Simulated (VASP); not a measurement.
## Sr2MgAl3: Sr into a neighbouring Sr vacancy

How hard is this move in Sr2MgAl3: Sr into a neighbouring Sr vacancy? Both ends are relaxed first, then a band of images between them. The start is a cell from a database of measured crystal structures.

Method: PBEsol; plane waves and PAW (Sr_sv, Al, Mg), in VASP 6.6.1.

## Step 1: The host crystal

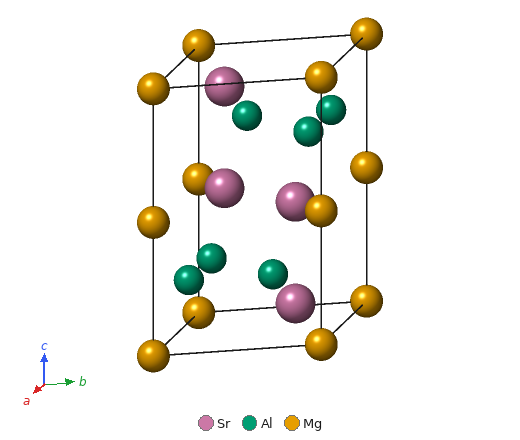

The cell as given, slightly off an axis (strontium pink, aluminium teal, magnesium orange). Some periodic images of atoms are drawn too.

As a file:

```
Sr Al Mg
1.0
     6.36990    0.00000    0.00000
    -3.18495    5.51650    0.00000
     0.00000    0.00000   10.14000
Sr Al Mg
4 6 2
Direct
  0.66667 0.33333 0.94038
  0.33333 0.66667 0.44038
  0.66667 0.33333 0.55962
  0.33333 0.66667 0.05962
  0.66720 0.83360 0.75000
  0.83360 0.16640 0.25000
  0.16640 0.33280 0.75000
  0.33280 0.16640 0.25000
  0.16640 0.83360 0.75000
  0.83360 0.66720 0.25000
  0.00000 0.00000 0.50000
  0.00000 0.00000 0.00000
```

## Step 2: Relax the host

First cell and atoms are relaxed at a raised cutoff, so that later runs start from this functional's own cell.

INCAR

```
SYSTEM = Sr2MgAl3
PREC = Normal
ENCUT = 350
EDIFF = 1E-05
NELM = 120
ISMEAR = 1
SIGMA = 0.15
LREAL = Auto
ALGO = Fast
GGA = PS
NBANDS = 43
LORBIT = 11
LWAVE = .FALSE.
LCHARG = .FALSE.
NCORE = 3
LASPH = .TRUE.
IBRION = 2
NSW = 40
ISIF = 3
EDIFFG = -0.03
POTIM = 0.4
```

POSCAR

```
Sr2MgAl3
1.0
    6.3699000000      0.0000000000      0.0000000000
   -3.1849500000      5.5164952196      0.0000000000
    0.0000000000      0.0000000000     10.1400000000
Sr Al Mg
4 6 2
Direct
    0.6666666667      0.3333333333      0.9403800000
    0.3333333333      0.6666666667      0.4403800000
    0.6666666667      0.3333333333      0.5596200000
    0.3333333333      0.6666666667      0.0596200000
    0.6672000000      0.8336000000      0.7500000000
    0.8336000000      0.1664000000      0.2500000000
    0.1664000000      0.3328000000      0.7500000000
    0.3328000000      0.1664000000      0.2500000000
    0.1664000000      0.8336000000      0.7500000000
    0.8336000000      0.6672000000      0.2500000000
    0.0000000000      0.0000000000      0.5000000000
    0.0000000000      0.0000000000      0.0000000000
```

KPOINTS

```
Automatic mesh
0
Gamma
3 3 2
0 0 0
```

The projector-augmented-wave data sets are Sr_sv, Al and Mg (PBE family, release 64).

On the command line:

```console
$ mpirun -np 3 vasp_std
```

The log of the run:

```text
[banner, memory and clock lines left out]
running    3 mpi-ranks, on    1 nodes
 distrk:  each k-point on    3 cores,    1 groups
 distr:  one band on    3 cores,    1 groups

 POSCAR found type information on POSCAR SrAlMg
 POSCAR found :  3 types and      12 ions
|                                                                             |
|               ----> ADVICE to this user running VASP <----                  |
|                                                                             |
|     You enforced a specific xc type in the INCAR file but a different       |
|     [... a line on the potential file left out ...]
|     I HOPE YOU KNOW WHAT YOU ARE DOING!                                     |
|                                                                             |

 LDA part: xc-table for (Slater+PW92), standard interpolation
 POSCAR, INCAR and KPOINTS ok, starting setup
 FFT: planning ... GRIDC
 FFT: planning ... GRID_SOFT
 FFT: planning ... GRID
 WAVECAR not read
 entering main loop
       N       E                     dE             d eps       ncg     rms          rms(c)
DAV:   1     0.248904735710E+03    0.24890E+03   -0.20657E+04   524   0.873E+02
DAV:   2    -0.111527530412E+02   -0.26006E+03   -0.25231E+03   606   0.214E+02
DAV:   3    -0.343303336174E+02   -0.23178E+02   -0.22710E+02   752   0.468E+01
DAV:   4    -0.359190929655E+02   -0.15888E+01   -0.15811E+01   768   0.117E+01
DAV:   5    -0.359716504007E+02   -0.52557E-01   -0.52552E-01   687   0.205E+00    0.291E+01
RMM:   6    -0.357871365309E+02    0.18451E+00   -0.17923E-01   528   0.170E+00    0.169E+01
RMM:   7    -0.357064430355E+02    0.80693E-01   -0.28842E-01   565   0.242E+00    0.699E-01
RMM:   8    -0.357040112613E+02    0.24318E-02   -0.60621E-02   602   0.807E-01    0.288E-01
RMM:   9    -0.357064219311E+02   -0.24107E-02   -0.24919E-02   785   0.363E-01    0.227E-01
RMM:  10    -0.357069171027E+02   -0.49517E-03   -0.55487E-03   796   0.163E-01    0.179E-01
RMM:  11    -0.357069654920E+02   -0.48389E-04   -0.20324E-03   678   0.135E-01    0.798E-02
RMM:  12    -0.357070751398E+02   -0.10965E-03   -0.12356E-03   724   0.747E-02    0.243E-02
RMM:  13    -0.357071195447E+02   -0.44405E-04   -0.45104E-04   630   0.436E-02    0.285E-02
RMM:  14    -0.357071384743E+02   -0.18930E-04   -0.19251E-04   591   0.323E-02    0.157E-02
RMM:  15    -0.357071476906E+02   -0.92163E-05   -0.92850E-05   485   0.225E-02
   1 F= -.35707148E+02 E0= -.35711435E+02  d E =-.357071E+02
 curvature:   0.00 expect dE= 0.000E+00 dE for cont linesearch  0.000E+00
 trial: gam= 0.00000 g(F)=  0.150E-01 g(S)=  0.165E+01 ort = 0.000E+00 (trialstep = 0.100E+01)
 search vector abs. value=  0.166E+01
 bond charge predicted
       N       E                     dE             d eps       ncg     rms          rms(c)
DAV:   1    -0.409452968338E+02   -0.52382E+01   -0.10956E+02   562   0.449E+01    0.218E+01
RMM:   2    -0.378304803531E+02    0.31148E+01   -0.83527E+00   608   0.124E+01    0.627E+00
RMM:   3    -0.369260149892E+02    0.90447E+00   -0.23163E+00   608   0.643E+00    0.349E+00
RMM:   4    -0.368483392284E+02    0.77676E-01   -0.13774E+00   657   0.337E+00    0.193E+00
RMM:   5    -0.369053522918E+02   -0.57013E-01   -0.31325E-01   682   0.140E+00    0.109E+00
RMM:   6    -0.369325753131E+02   -0.27223E-01   -0.13642E-01   714   0.906E-01    0.511E-01
RMM:   7    -0.369368915012E+02   -0.43162E-02   -0.36785E-02   744   0.531E-01    0.273E-01
RMM:   8    -0.369379932481E+02   -0.11017E-02   -0.10069E-02   804   0.256E-01    0.271E-01
RMM:   9    -0.369383317002E+02   -0.33845E-03   -0.41195E-03   716   0.156E-01    0.303E-01
RMM:  10    -0.369420501970E+02   -0.37185E-02   -0.94283E-03   773   0.319E-01    0.747E-01
RMM:  11    -0.369401928600E+02    0.18573E-02   -0.31737E-02   836   0.763E-01    0.108E+00
RMM:  12    -0.369381580982E+02    0.20348E-02   -0.49325E-03   605   0.367E-01    0.146E-01
RMM:  13    -0.369382064282E+02   -0.48330E-04   -0.46362E-04   681   0.767E-02    0.164E-01
RMM:  14    -0.369382199199E+02   -0.13492E-04   -0.16559E-04   602   0.416E-02    0.873E-02
RMM:  15    -0.369382264471E+02   -0.65272E-05   -0.73003E-05   505   0.252E-02
   2 F= -.36938226E+02 E0= -.36941232E+02  d E =-.123108E+01
[... from here on, the cycles between the ionic steps are left out ...]
   3 F= -.37135047E+02 E0= -.37136678E+02  d E =-.142790E+01
   4 F= -.37137813E+02 E0= -.37139311E+02  d E =-.143067E+01
   5 F= -.37137507E+02 E0= -.37139059E+02  d E =-.143036E+01
   6 F= -.37170859E+02 E0= -.37170959E+02  d E =-.333518E-01
   7 F= -.37229372E+02 E0= -.37224856E+02  d E =-.918651E-01
   8 F= -.37233646E+02 E0= -.37227840E+02  d E =-.961389E-01
   9 F= -.37240838E+02 E0= -.37236328E+02  d E =-.719156E-02
  10 F= -.37241679E+02 E0= -.37238540E+02  d E =-.803251E-02
  11 F= -.37242068E+02 E0= -.37238473E+02  d E =-.842168E-02
  12 F= -.37242070E+02 E0= -.37238421E+02  d E =-.842332E-02
 curvature:  -1.83 expect dE=-0.123E-02 dE for cont linesearch -0.170E-06
 trial: gam= 0.08553 g(F)=  0.263E-03 g(S)=  0.408E-03 ort = 0.235E-04 (trialstep = 0.224E+01)
 search vector abs. value=  0.718E-03
 bond charge predicted
       N       E                     dE             d eps       ncg     rms          rms(c)
DAV:   1    -0.372462135605E+02   -0.41443E-02   -0.17140E-01   554   0.181E+00    0.482E-01
RMM:   2    -0.372435158466E+02    0.26977E-02   -0.12094E-02   595   0.493E-01    0.210E-01
RMM:   3    -0.372425040313E+02    0.10118E-02   -0.41308E-03   601   0.277E-01    0.186E-01
RMM:   4    -0.372425408144E+02   -0.36783E-04   -0.52751E-04   701   0.800E-02    0.145E-01
RMM:   5    -0.372425567343E+02   -0.15920E-04   -0.21812E-04   607   0.398E-02    0.430E-02
RMM:   6    -0.372425748121E+02   -0.18078E-04   -0.21723E-04   574   0.403E-02    0.221E-02
RMM:   7    -0.372425791128E+02   -0.43007E-05   -0.26620E-05   422   0.171E-02
  13 F= -.37242579E+02 E0= -.37238999E+02  d E =-.509553E-03
 trial-energy change:   -0.000510  1 .order   -0.000631   -0.001509    0.000247
 step:   1.7730(harm=  1.9268)  dis= 0.00202  next Energy=   -37.242606 (dE=-0.537E-03)
 reached required accuracy - stopping structural energy minimisation
```

Run time: 61 s. Hardware: 3 MPI ranks of Intel Xeon 6975P-C (Granite Rapids), shared host; peak memory 0.42 GiB.

Lines that name or quote the potential files are left out of all logs, and their timing lines are given in words.

Parts of OUTCAR (step 2):

```text
ion  position               nearest neighbor table
   1  0.667  0.333  0.940-   6 3.64   8 3.64  10 3.64   7 3.72   5 3.72   9 3.72   9 3.72   7 3.72
                             5 3.72  12 3.73  12 3.73  12 3.73   3 3.86   4 3.87   4 3.87   4 3.87
   2  0.333  0.667  0.440-   9 3.64   5 3.64   7 3.64  10 3.72   8 3.72   6 3.72   6 3.72  10 3.72
                             8 3.72  11 3.73  11 3.73  11 3.73   4 3.86   3 3.87   3 3.87   3 3.87
   3  0.667  0.333  0.560-   6 3.64   8 3.64  10 3.64   7 3.72   5 3.72   9 3.72   9 3.72   7 3.72
                             5 3.72  11 3.73  11 3.73  11 3.73   1 3.86   2 3.87   2 3.87   2 3.87
   4  0.333  0.667  0.060-   9 3.64   5 3.64   7 3.64  10 3.72   8 3.72   6 3.72   6 3.72  10 3.72
                             8 3.72  12 3.73  12 3.73  12 3.73   2 3.86   1 3.87   1 3.87   1 3.87
   5  0.667  0.834  0.750-  11 3.13  12 3.13   9 3.18   7 3.18   9 3.19   7 3.19   2 3.64   4 3.64
                             3 3.72   1 3.72   1 3.72   3 3.72
   6  0.834  0.166  0.250-  11 3.13  12 3.13   8 3.18  10 3.18   8 3.19  10 3.19   3 3.64   1 3.64
                             4 3.72   2 3.72   2 3.72   4 3.72
   7  0.166  0.333  0.750-  11 3.13  12 3.13   5 3.18   9 3.18   5 3.19   9 3.19   2 3.64   4 3.64
                             3 3.72   1 3.72   3 3.72   1 3.72
   8  0.333  0.166  0.250-  11 3.13  12 3.13   6 3.18  10 3.18   6 3.19  10 3.19   1 3.64   3 3.64
                             2 3.72   4 3.72   2 3.72   4 3.72
   9  0.166  0.834  0.750-  11 3.13  12 3.13   5 3.18   7 3.18   5 3.19   7 3.19   4 3.64   2 3.64
                             1 3.72   3 3.72   3 3.72   1 3.72
  10  0.834  0.667  0.250-  11 3.13  12 3.13   6 3.18   8 3.18   6 3.19   8 3.19   1 3.64   3 3.64
                             2 3.72   4 3.72   4 3.72   2 3.72
  11  0.000  0.000  0.500-   5 3.13   8 3.13   6 3.13   9 3.13   7 3.13  10 3.13   2 3.73   3 3.73
                             3 3.73   2 3.73   3 3.73   2 3.73
  12  0.000  0.000  0.000-   5 3.13   8 3.13   6 3.13   9 3.13   7 3.13  10 3.13   1 3.73   4 3.73
                             1 3.73   4 3.73   1 3.73   4 3.73

  LATTYP: Found a hexagonal cell.
 ALAT       =     6.3699000000
 C/A-ratio  =     1.5918617247

 Subroutine GETGRP returns: Found 24 space group operations
 (whereof 12 operations were pure point group operations)

The static configuration has the point symmetry D_3d.
 The point group associated with its full space group is D_6h.

 Found      6 irreducible k-points:

   k-points           NKPTS =      6   k-points in BZ     NKDIM =      6   number of bands    NBANDS=     43

   dimension x,y,z NGX =    30 NGY =   30 NGZ =   48
   dimension x,y,z NGXF=    60 NGYF=   60 NGZF=   96

   ENCUT  =  350.0 eV  25.72 Ry    5.07 a.u.   9.72  9.72 15.47*2*pi/ulx,y,z

   NELECT =      62.0000    total number of electrons

 k-points in reciprocal lattice and weights: Automatic mesh
   0.00000000  0.00000000  0.00000000       0.056
   0.33333333 -0.00000000  0.00000000       0.333
   0.33333333  0.33333333  0.00000000       0.111
   0.00000000  0.00000000  0.50000000       0.056
   0.33333333 -0.00000000  0.50000000       0.333
   0.33333333  0.33333333  0.50000000       0.111

 average (electrostatic) potential at core
       1 -36.6252       2 -36.6252       3 -36.6252       4 -36.6252       5 -75.6925
       6 -75.6925       7 -75.6925       8 -75.6925       9 -75.6925      10 -75.6925
      11 -36.7983      12 -36.7983

 E-fermi :   4.1972

 k-point     1 :       0.0000    0.0000    0.0000
  band No.  band energies     occupation
    ...
     28       2.7268      2.00000
     29       3.0669      2.00000
     30       3.0669      2.00000
     31       3.4234      2.00000
     32       3.4234      2.00000
     33       4.3625     -0.06548
     34       4.9532     -0.00000
     35       4.9532     -0.00000
     36       5.2671     -0.00000
     37       5.8687     -0.00000
    ...

 k-point     2 :       0.3333   -0.0000    0.0000
  band No.  band energies     occupation
    ...
     28       3.7731      2.00047
     29       3.8839      2.01187
     30       3.9581      2.04667
     31       4.1121      1.80950
     32       4.1961      1.01290
     33       4.6590     -0.00012
     34       4.7986     -0.00000
     35       5.1535     -0.00000
     36       5.8404     -0.00000
     37       5.9603     -0.00000
    ...

 k-point     3 :       0.3333    0.3333    0.0000
  band No.  band energies     occupation
    ...
     26       3.5172      2.00000
     27       3.6052      2.00000
     28       3.6514      2.00000
     29       3.6514      2.00000
     30       3.6901      2.00002
     31       4.2542      0.40517
     32       4.2542      0.40517
     33       4.9200     -0.00000
     34       5.0905     -0.00000
     35       5.0905     -0.00000
    ...

  Total        0.1086208      0.1086208      0.1850060      0.0000000     -0.0000000      0.0000000
  in kB        0.5991609      0.5991609      1.0205083      0.0000000     -0.0000000      0.0000000
  external PRESSURE =       0.7396100 kB  Pullay stress =       0.0000000 kB

  energy-cutoff  :      350.00
  volume of cell :      290.46
      direct lattice vectors                 reciprocal lattice vectors
     5.954264055 -0.000000000  0.000000000     0.167946868  0.096964170 -0.000000000
    -2.977132027  5.156543932 -0.000000000     0.000000000  0.193928339 -0.000000000
     0.000000000  0.000000000  9.460042631    -0.000000000 -0.000000000  0.105707769

 POSITION                                       TOTAL-FORCE (eV/Angst)
 -----------------------------------------------------------------------------------
      2.97713      1.71885      8.80714        -0.000000      0.000000     -0.005523
     -0.00000      3.43770      4.07712        -0.000000      0.000000     -0.005523
      2.97713      1.71885      5.38292        -0.000000      0.000000      0.005523
     -0.00000      3.43770      0.65290        -0.000000      0.000000      0.005523
      1.42685      4.26149      7.09503         0.017518      0.010114     -0.000000
      4.40398      0.89506      2.36501         0.017518     -0.010114     -0.000000
      0.00000      1.79011      7.09503        -0.000000     -0.020229     -0.000000
      1.55028      0.89506      2.36501        -0.017518     -0.010114     -0.000000
     -1.42685      4.26149      7.09503        -0.017518      0.010114     -0.000000
      2.97713      3.36643      2.36501        -0.000000      0.020229     -0.000000
     -2.97713      5.15654      4.73002        -0.000000      0.000000     -0.000000
     -2.97713      5.15654      9.46004        -0.000000      0.000000     -0.000000
 -----------------------------------------------------------------------------------
    total drift:                               -0.000000      0.000000     -0.000000

  FREE ENERGIE OF THE ION-ELECTRON SYSTEM (eV)
  ---------------------------------------------------
  free  energy   TOTEN  =       -37.2425791128 eV

  energy  without entropy=      -37.2318375023  energy(sigma->0) =      -37.23899858

 reached required accuracy - stopping structural energy minimisation

 total charge
# of ion       s       p       d       tot
------------------------------------------
    1        2.030   5.724   0.291   8.045
    2        2.030   5.724   0.291   8.045
    3        2.030   5.724   0.291   8.045
    4        2.030   5.724   0.291   8.045
    5        0.432   0.341   0.000   0.773
    6        0.432   0.341   0.000   0.773
    7        0.432   0.341   0.000   0.773
    8        0.432   0.341   0.000   0.773
    9        0.432   0.341   0.000   0.773
   10        0.432   0.341   0.000   0.773
   11        0.195   0.160   0.014   0.369
   12        0.195   0.160   0.014   0.369
--------------------------------------------------
tot         11.103  25.261   1.193  37.558

[... 3 further parts left out ...]
```

The k-mesh is coarse for a metal. The PAW data sets were made with PBE, which is usual practice but a small mismatch for other functionals. After so large a change of volume the plane waves of the start cell no longer fit, so the final stress carries a basis-set error. The run keeps the 24 symmetry operations of its start, so it cannot find a distortion of lower symmetry.

The steps of the relaxation:

```tsv
step	energy less that of the first step (eV)	largest force (eV/Å)	pressure (GPa)	volume (Å³)
1	0.0000	0.2368	-5.87	356.31
2	-1.2311	0.2580	-2.73	313.30
3	-1.4279	0.2796	-0.31	294.16
4	-1.4307	0.2956	0.12	291.39
5	-1.4304	0.2877	-0.05	292.61
6	-1.4637	0.2637	-0.08	292.21
7	-1.5222	0.1434	0.02	291.02
8	-1.5265	0.0907	0.08	290.56
9	-1.5337	0.0460	-0.05	291.28
10	-1.5345	0.0330	-0.14	291.92
11	-1.5349	0.0314	-0.11	291.71
12	-1.5349	0.0312	-0.11	291.68
13	-1.5354	0.0202	0.07	290.46
```

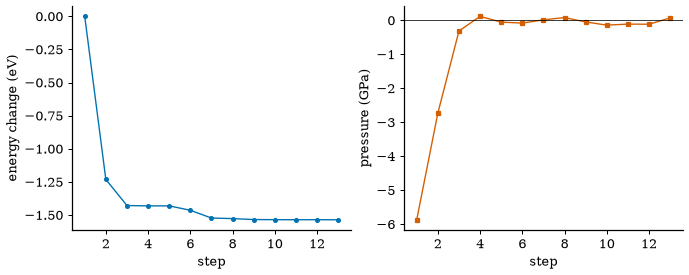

Energy and pressure along the relaxation.

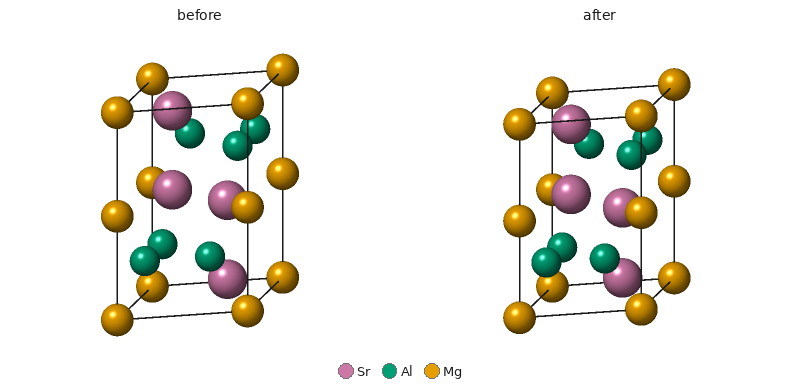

The structure before and after the relaxation, drawn at the same scale.

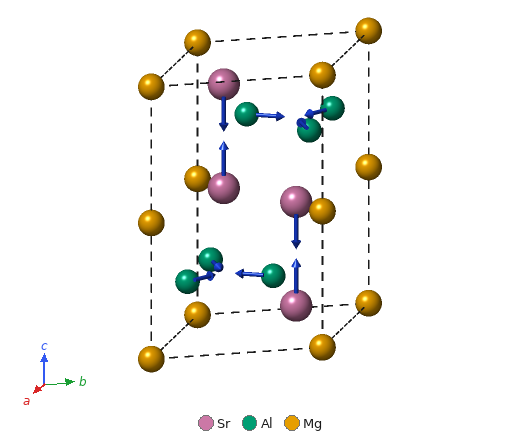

Displacements in the relaxation, exaggerated, measured against the changing cell; the longest in the cell stands for 0.09 Å. Some periodic images of atoms are drawn too.

```tsv
conventional cell, symmetrised	before	after	change
a (Å)	6.370	5.954	-6.5 %
b (Å)	6.370	5.954	-6.5 %
c (Å)	10.140	9.460	-6.7 %
volume (Å³/atom)	29.69	24.20	-18.5 %
```

The atoms that moved most (Å, as changes of fractional coordinates times the final cell):

```tsv
atom	dx	dy	dz	length
Sr4	0.000	0.000	0.089	0.089
Sr1	0.000	0.000	-0.089	0.089
Sr2	0.000	0.000	-0.089	0.089
Sr3	0.000	0.000	0.089	0.089
Al7	0.000	0.074	0.000	0.074
Al10	0.000	-0.074	0.000	0.074
Al8	0.064	0.037	0.000	0.074
Al5	-0.064	-0.037	0.000	0.074
```

The relaxed structure:

```cif
data_structure
_symmetry_space_group_name_H-M 'P 1'
_symmetry_Int_Tables_number 1
_cell_length_a 5.9543
_cell_length_b 5.9543
_cell_length_c 9.4600
_cell_angle_alpha 90.000
_cell_angle_beta 90.000
_cell_angle_gamma 120.000
_cell_volume 290.46
loop_
_atom_site_label
_atom_site_type_symbol
_atom_site_fract_x
_atom_site_fract_y
_atom_site_fract_z
_atom_site_occupancy
Sr1 Sr 0.66667 0.33333 0.93098 1
Sr2 Sr 0.33333 0.66667 0.43098 1
Sr3 Sr 0.66667 0.33333 0.56902 1
Sr4 Sr 0.33333 0.66667 0.06902 1
Al5 Al 0.65285 0.82642 0.75000 1
Al6 Al 0.82642 0.17358 0.25000 1
Al7 Al 0.17358 0.34715 0.75000 1
Al8 Al 0.34715 0.17358 0.25000 1
Al9 Al 0.17358 0.82642 0.75000 1
Al10 Al 0.82642 0.65285 0.25000 1
Mg11 Mg 0.00000 0.00000 0.50000 1
Mg12 Mg 0.00000 0.00000 0.00000 1
```

This step gave:

```yaml
electronic_cycles: 117
electrons: 62
free_energy_toten: -37.24 eV
energy_at_zero_smearing: -37.24 eV
fermi_energy: 4.197 eV
metallic: yes
```

The run ended after 13 ionic steps, 1.535 eV below its first step, once forces and stress met EDIFFG = -0.03.

An edge changed by 7 % against the database cell. In a metal the coarse mesh may share the blame.

(Part 1 of 5 ends here.)

[Lines on the potential files, build, host, timing and source positions are cut from VASP's logs without a mark.]

[Logs are printed without paths, hosts, clocks, repeated set-up lines and the standing remarks that a program may print on its own settings, such as how far it seeks lower states.]

[Hosts, paths, dates, database ids (printed as entryN), source tags and the programs' standing remarks are cut or masked in the printed files.]

[Runs that stopped without an error message from VASP are left out.]
